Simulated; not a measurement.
# Bi₂Se₃: phonon dispersion

Paraguanajuatite (Bi₂Se₃), trigonal, space group R3̄m (No. 166), with a = 4.131 Å and c = 28.570 Å. The plot shows phonons computed with PBEsol by density-functional perturbation theory on 3 × 3 × 3 wavevectors (a plane-wave cutoff of 420 eV and 9 × 9 × 9 k-points), at the computed lattice constants. The density of states is smoothed a little.

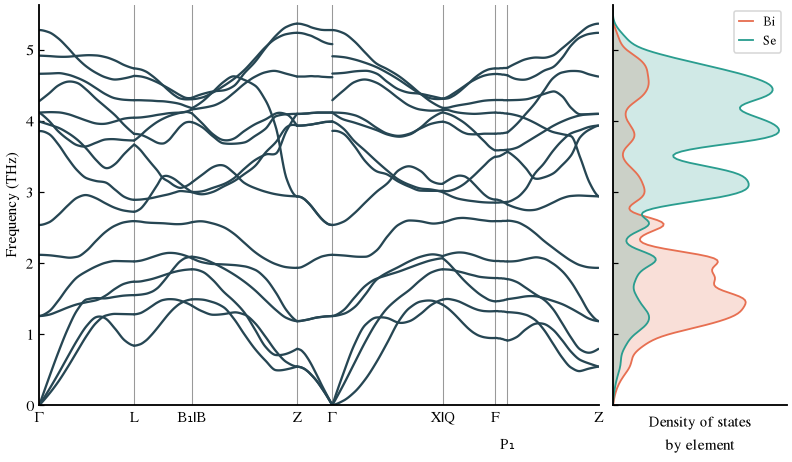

With five atoms in the primitive cell there are 15 branches, three of them acoustic. In the lowest 30 % of the frequency range Bi has 77 % of the density of states, in the highest quarter Se has 82 %. Half of the modes lie below 3.15 THz. With these modes the heat capacity at 300 K is 98 % of the Dulong–Petit value. The zero-point energy comes to 18.6 meV per atom.

Cost of the run (DFPT phonons, PBEsol, Bi2Se3, 5 atoms, k-mesh 9×9×9, cutoff 420 eV, q-mesh 3×3×3): 58 s of wall time on 1 × NVIDIA GB200 (shared by up to 2 runs) with 16 threads of Arm Neoverse V2, shared host.
